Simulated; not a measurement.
# Single-point calculation of YbCdCu4

YbCdCu4 (F-43m, 6 atoms in the cell), computed with DFT PBE, scalar-relativistic, plane waves, PAW, no spin polarisation.

The structure derives from an entry of the Crystallography Open Database. Figures and captions count atoms from 1; the log counts them from 0 in places.

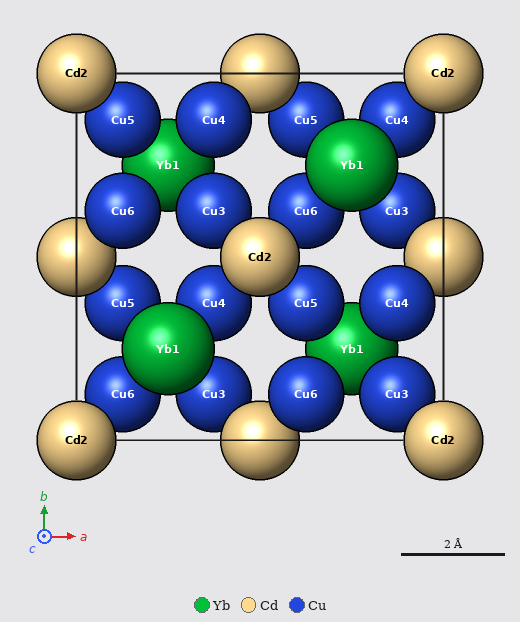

*The input geometry (spheres-only view of the cell 4 times as large as that of the calculation, set on its symmetry axes, along the c axis; atoms are numbered from 1 in the order of the input). An atom can appear more than once, as a periodic image.*

## Input file
```yaml
crystal:
  lattice:
    - [0.0, 3.57734551, 3.57734551]
    - [3.57734551, 0.0, 3.57734551]
    - [3.57734551, 3.57734551, 0.0]
  atoms:
    - { symbol: Yb, position: [0.25, 0.25, 0.25] }
    - { symbol: Cd, position: [0.0, 0.0, 0.0] }
    - { symbol: Cu, position: [0.62587, 0.12239, 0.62587] }
    - { symbol: Cu, position: [0.62587, 0.62587, 0.12239] }
    - { symbol: Cu, position: [0.62587, 0.62587, 0.62587] }
    - { symbol: Cu, position: [0.12239, 0.62587, 0.62587] }
basis:
  ecutwfc: 420
kpoints:
  mp_grid: { grid: [4, 4, 4] }
hamiltonian:
  xc: pbe
scf:
  occupations: { method: gaussian, width: 0.1 }
output:
  forces: true
  stress: true
  eigenvalues: true
```

Launch command:
```bash
dft run input.yaml --threads 8 --pin off --max-ram 14336MiB --backend cpu --events-out ev --progress --plain --runs-dir out
```

## Log
```
Engine: dft, x86_64-unknown-linux-gnu
Pseudopotentials: kind: paw
Pseudopotential: Yb, paw, valence charge 24, recommended cutoff 420 eV (normal), Yb.paw
Pseudopotential: Cd, paw, valence charge 20, recommended cutoff 420 eV (normal), Cd.paw
Pseudopotential: Cu, paw, valence charge 19, recommended cutoff 420 eV (normal), Cu.paw
Functional definition: PBE
  parameter kappa = 0.804
  parameter beta = 0.06672455060314922
  exchange = pbe_x(kappa = kappa, mu = beta*pi^2/3)
  correlation = pbe_c(beta = beta)
Crystal: 6 atoms, lattice volume = 91.561 Å³
Basis set: ecut = 420 eV, 1807 PW (Γ), exchange–correlation on 72×72×72 points (8 copies of the dense FFT grid, shifted against one another)
Bands: 72, of which v1, the nominal top of the filled ones, is band 60 counted from 1 (59 counted from 0)
Symmetry: 24 space group operations
Space group: F-43m (ITA 216), of the structure as read, at distance tolerance 4.5e-5 Å
k-points: 8 of 64 (time reversal used)
Non-local potential: Yb, projectors of the file, l = 0: 3, l = 1: 2, l = 2: 2, l = 3: 3
Non-local potential: Cd, projectors of the file, l = 0: 3, l = 1: 2, l = 2: 2, l = 3: 1
Non-local potential: Cu, projectors of the file, l = 0: 3, l = 1: 2, l = 2: 3, l = 3: 1
PAW form: soft (Blöchl's): semilocal exchange-correlation on the pseudo side does not see the compensation charge
PAW one-centre angular grid: Yb, 590 points (default); XC on 64 Gauss nodes
PAW one-centre angular grid: Cd, 590 points (default); XC on 64 Gauss nodes
PAW one-centre angular grid: Cu, 590 points (default); XC on 64 Gauss nodes
Initial density: superposition of atomic densities (neutral atoms: chi_scale 0, normalization atom), corrected by the library's trained network
Initial wavefunctions: pseudopotential atomic-orbital guess
Functional: x = pbe(κ = 0.804, μ = 0.2195149727645171), c = pbe(β = 0.06672455060314922)
SCF iter   1: F=—  HF=-48551.059191 eV  |F-HF|=—  |Δ(HF+E_count)|=         —  Δρ=2.43e-3  dr2=4.00e-3  ethr=1.77e-3  ⟨swp⟩=5.2  Hψ=2316  notcnv=0  defer=10
preconditioner: auto → Kerker (q_TF=auto, 2.854 Å⁻¹)  [metal: Δε(μ)=0.077 eV  Ē_g=10.103 eV  σ=0.100 eV  W_gap=0.38  n_scr=26 (ndim 8)  ℏωp=34.3 eV  f_vac=0.000  D(μ)=9.34/eV (n_scr^D=112)]
SCF iter   2: F=—  HF=-48551.057922 eV  |F-HF|=—  |Δ(HF+E_count)|=   1.27e-3  Δρ=8.76e-4  dr2=8.79e-4  ethr=3.33e-6  ⟨swp⟩=2.5  Hψ=1143  notcnv=0  defer=13
SCF iter   3: F=—  HF=-48551.057749 eV  |F-HF|=—  |Δ(HF+E_count)|=   1.72e-4  Δρ=5.48e-4  dr2=3.16e-4  ethr=7.32e-7  ⟨swp⟩=2.2  Hψ=736  notcnv=0  defer=13
SCF iter   4: F=—  HF=-48551.057696 eV  |F-HF|=—  |Δ(HF+E_count)|=   5.34e-5  Δρ=1.68e-4  dr2=2.24e-5  ethr=2.64e-7  ⟨swp⟩=2.0  Hψ=778  notcnv=0  defer=13
SCF iter   5: F=—  HF=-48551.057732 eV  |F-HF|=—  |Δ(HF+E_count)|=   3.56e-5  Δρ=4.91e-5  dr2=3.49e-6  ethr=1.86e-8  ⟨swp⟩=2.0  Hψ=952  notcnv=0  defer=13
SCF iter   6: F=—  HF=-48551.057731 eV  |F-HF|=—  |Δ(HF+E_count)|=   7.54e-7  Δρ=2.52e-5  dr2=8.15e-7  ethr=2.91e-9  ⟨swp⟩=2.0  Hψ=893  notcnv=0  defer=13
SCF iter   7: F=-48551.057731 eV  HF=-48551.057731 eV  |F-HF|=4.50e-8  |Δ(HF+E_count)|=   7.42e-9  Δρ=4.86e-6  dr2=3.64e-8  ethr=8.33e-11  ⟨swp⟩=9.4  Hψ=3566  notcnv=0
SCF 1 converged in 7 iterations: F = -48551.057731 eV  dr2 = 3.64e-8
  greatest PAW one-centre occupation: 1.000 electrons in one spin orbital (limit 2), on the Cd atom at site 1 (counted from 0), in its partial waves of l = 0
```

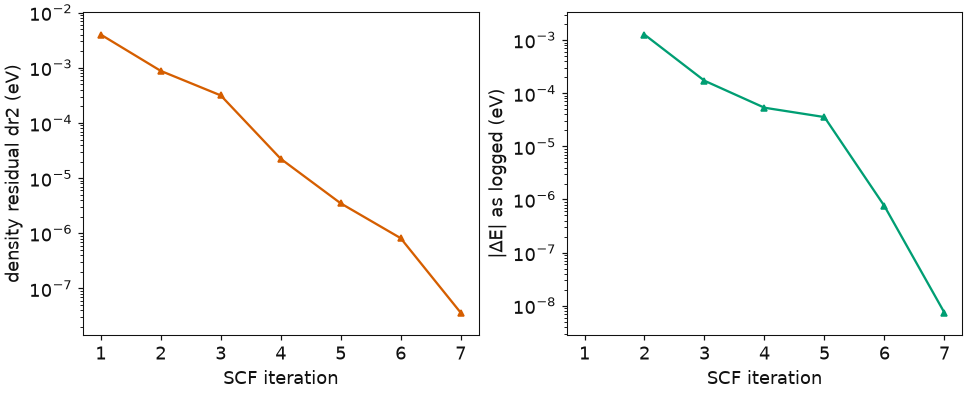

*Convergence of the self-consistent field: density residual dr2 and size of the energy change against the SCF iteration.*

The residual falls at every step.

```
SCF converged after 7 iterations
Free energy (F): -48551.057731 eV
Harris-Foulkes:  -48551.057731 eV  (|F-HF|=4.50e-8)
Internal energy: -48551.010807 eV  (E = F + TS)
E sigma→0 (E₀):  -48551.034269 eV
Entropy (-TS):   -0.046924 eV (-7.821 meV/atom)
Fermi energy:    16.326294 eV
--- Per-component energies (eV) ---
  E_band       = -1689.443605
  E_kinetic    = 2068.595953
  E_local      = -24965.194940  (includes V_loc(G=0)·N_el)
  E_nonlocal   = 2122.266640
  E_hartree    = 11094.521006
  E_xc         = -703.844235
  E_vxc        = -894.682915  (∫ρ·V_xc dr)
  E_paw        = -18075.704706  (= ΣΔE_a)
  E_vpaw       = -2209.468483  (= ΣTr[D̂ρ^β])
  E_aug_tail   = 0.001091  (compensation charges beyond the density's cutoff)
  E_ewald      = -20091.651616
  E_smearing   = -0.046924  (= −TS)
  E_closure    = -0.000000  (closes the sum)
  Σ components = -48551.057731   (vs F -48551.057731, Δ=0.00e0)
--- Forces (eV/Å), atoms counted from 1 ---
  atom   1  Yb    -0.00000000     0.00000000    -0.00000000
  atom   2  Cd    -0.00000000     0.00000000    -0.00000000
  atom   3  Cu     0.07813197    -0.07813197     0.07813197
  atom   4  Cu     0.07813197     0.07813197    -0.07813197
  atom   5  Cu    -0.07813197    -0.07813197    -0.07813197
  atom   6  Cu    -0.07813197     0.07813197     0.07813197
  max |Σ_I F_I| component: 4.16e-17 eV/Å
--- Stress (GPa, compression-positive) ---
        3.235477      -0.000000       0.000000
        0.000000       3.235477      -0.000000
        0.000000      -0.000000       3.235477
  P = ⅓ Tr σ = 3.2355 GPa (32.355 kbar)
--- Band table (eV; the first three rows and the last of 8) ---
  k-point 0: bands = ["-96.3194", "-96.3088", "-96.3088", "-96.3088", "-86.2840", "-53.7460", "-53.7054", "-53.7054", "-53.7054", "-53.6939", "-53.6939", "-53.6596", "-53.6596", "-53.6596", "-53.6424", "-53.6424", "-53.6424", "-47.3253", "-47.3253", "-47.3253", "-34.9052", "-7.2428", "-7.2428", "-7.2428", "7.7473", "7.7473", "7.7473", "7.7612", "7.7612", "7.7895", "11.5581", "12.2434", "12.2434", "12.2434", "12.6717", "12.6717", "12.6717", "12.8043", "12.8043", "13.9783", "13.9783", "13.9783", "14.0492", "14.0492", "14.0597", "14.0597", "14.0597", "14.7650", "14.7650", "14.7650", "15.6045", "15.7527", "15.7527", "15.7527", "15.9339", "15.9339", "15.9339", "16.1135", "16.1135", "16.1135", "16.3911", "17.8471", "17.8471", "19.2277", "19.8234", "19.8234", "19.8234", "23.1075", "23.1075", "23.1075", "25.1654", "25.5542"]
  k-point 1: bands = ["-96.3183", "-96.3099", "-96.3088", "-96.3088", "-86.2840", "-53.7375", "-53.7021", "-53.7021", "-53.7017", "-53.6909", "-53.6909", "-53.6644", "-53.6644", "-53.6596", "-53.6546", "-53.6439", "-53.6439", "-47.3254", "-47.3253", "-47.3253", "-34.9051", "-7.2515", "-7.2434", "-7.2434", "7.7047", "7.7274", "7.7274", "7.7777", "7.7777", "8.4495", "11.5516", "12.1687", "12.3589", "12.3589", "12.5406", "12.7927", "12.7927", "12.9586", "12.9586", "13.6933", "13.7671", "13.7671", "13.9314", "13.9314", "13.9629", "14.0535", "14.0535", "14.1148", "14.3144", "14.3144", "14.7650", "15.6571", "15.8493", "15.8493", "15.9239", "15.9333", "15.9333", "15.9406", "16.2687", "16.2687", "16.4836", "17.9181", "17.9181", "19.6600", "20.2167", "20.2167", "20.7629", "22.9414", "22.9414", "23.4613", "25.5198", "25.5198"]
  k-point 2: bands = ["-96.3168", "-96.3115", "-96.3088", "-96.3088", "-86.2840", "-53.7289", "-53.7000", "-53.7000", "-53.6864", "-53.6803", "-53.6803", "-53.6786", "-53.6760", "-53.6760", "-53.6596", "-53.6450", "-53.6450", "-47.3254", "-47.3253", "-47.3253", "-34.9049", "-7.2600", "-7.2440", "-7.2440", "7.6587", "7.7297", "7.7297", "7.7735", "7.7735", "9.9957", "10.3279", "12.2625", "12.5016", "12.5016", "12.5857", "12.9704", "12.9704", "13.1249", "13.2953", "13.3359", "13.3359", "13.4029", "13.4029", "13.5076", "13.5076", "13.9477", "14.0346", "14.0346", "14.1153", "14.1153", "14.7650", "15.5639", "15.8536", "15.8536", "15.9348", "15.9386", "15.9386", "15.9472", "16.4376", "16.4901", "16.4901", "18.2851", "18.2851", "18.7446", "19.6684", "19.6684", "23.8115", "24.2620", "24.3310", "24.3311", "24.7913", "24.7913"]
  k-point 7: bands = ["-96.3147", "-96.3136", "-96.3088", "-96.3088", "-86.2840", "-53.7107", "-53.7068", "-53.6939", "-53.6929", "-53.6820", "-53.6808", "-53.6780", "-53.6774", "-53.6658", "-53.6655", "-53.6512", "-53.6510", "-47.3253", "-47.3253", "-47.3253", "-34.9049", "-7.2536", "-7.2527", "-7.2476", "7.6781", "7.6784", "7.7223", "7.7601", "7.7797", "11.1030", "11.1550", "11.4290", "12.1935", "12.7439", "12.8188", "12.8271", "12.9444", "12.9962", "13.0516", "13.1832", "13.2842", "13.3425", "13.4738", "13.4761", "13.6874", "13.8119", "13.8532", "13.9474", "13.9508", "14.2604", "14.3000", "14.5573", "14.8230", "15.8986", "15.9315", "15.9335", "15.9374", "15.9385", "15.9452", "15.9690", "17.5725", "18.5320", "18.8838", "19.2313", "20.1577", "21.3537", "22.8999", "23.3596", "24.2279", "24.6724", "24.8463", "25.1333"]
```

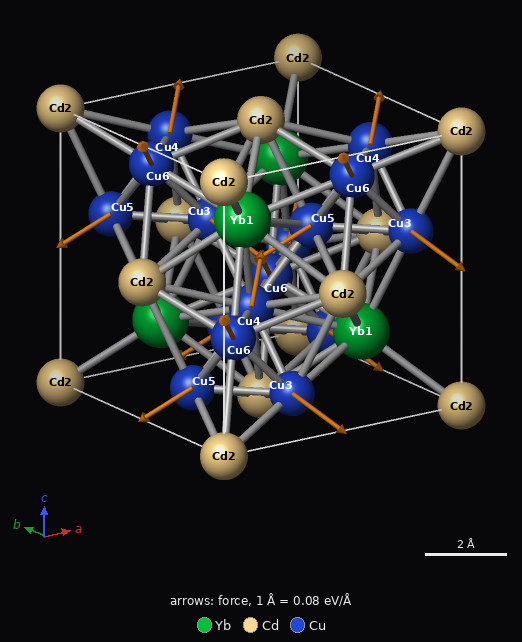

*Forces on the atoms as orange arrows (ball-and-stick view of the cell 4 times as large as that of the calculation, set on its symmetry axes, seen at an oblique angle; atoms are numbered from 1 in the order of the input).*

The largest act on all 4 Cu atoms (0.14 eV/Å). The geometry is not a stationary point of this energy.

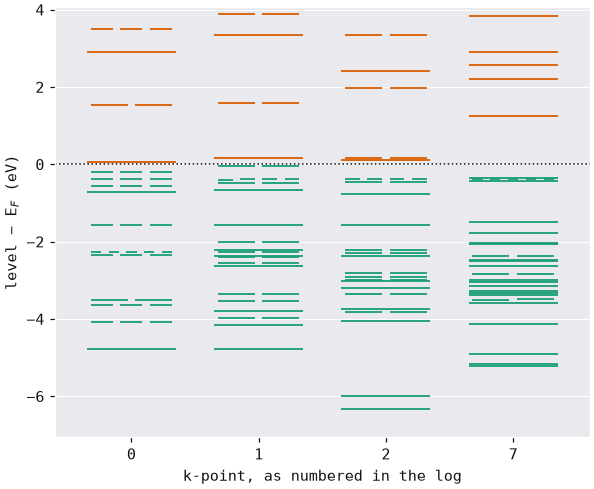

*Kohn–Sham levels near the Fermi level (dotted) at the few k-points that the log prints; levels within 0.02 eV of each other stand side by side.*

The system is metallic on the full mesh.

## Summary

```csv
quantity,value
outcome,converged
space group (tolerance 0.01 Å),F-43m (216)
electrons treated,120
free energy,−48551.0577 eV
Fermi energy,16.326 eV
gap on the k-point mesh,none (metallic)
pressure,3.24 GPa
largest force (length of the vector),0.135 eV/Å
hardware,"8 threads of AMD EPYC (Zen 5), 32 GiB of memory available, shared host"
peak memory,0.61 GiB
```

Cost: the PBE single point behind this (6 atoms in its input) took 0.46 s of wall time on 8 threads of AMD EPYC 9R45 (Zen 5). The machine was shared, so the time is rough. The program was a development build.
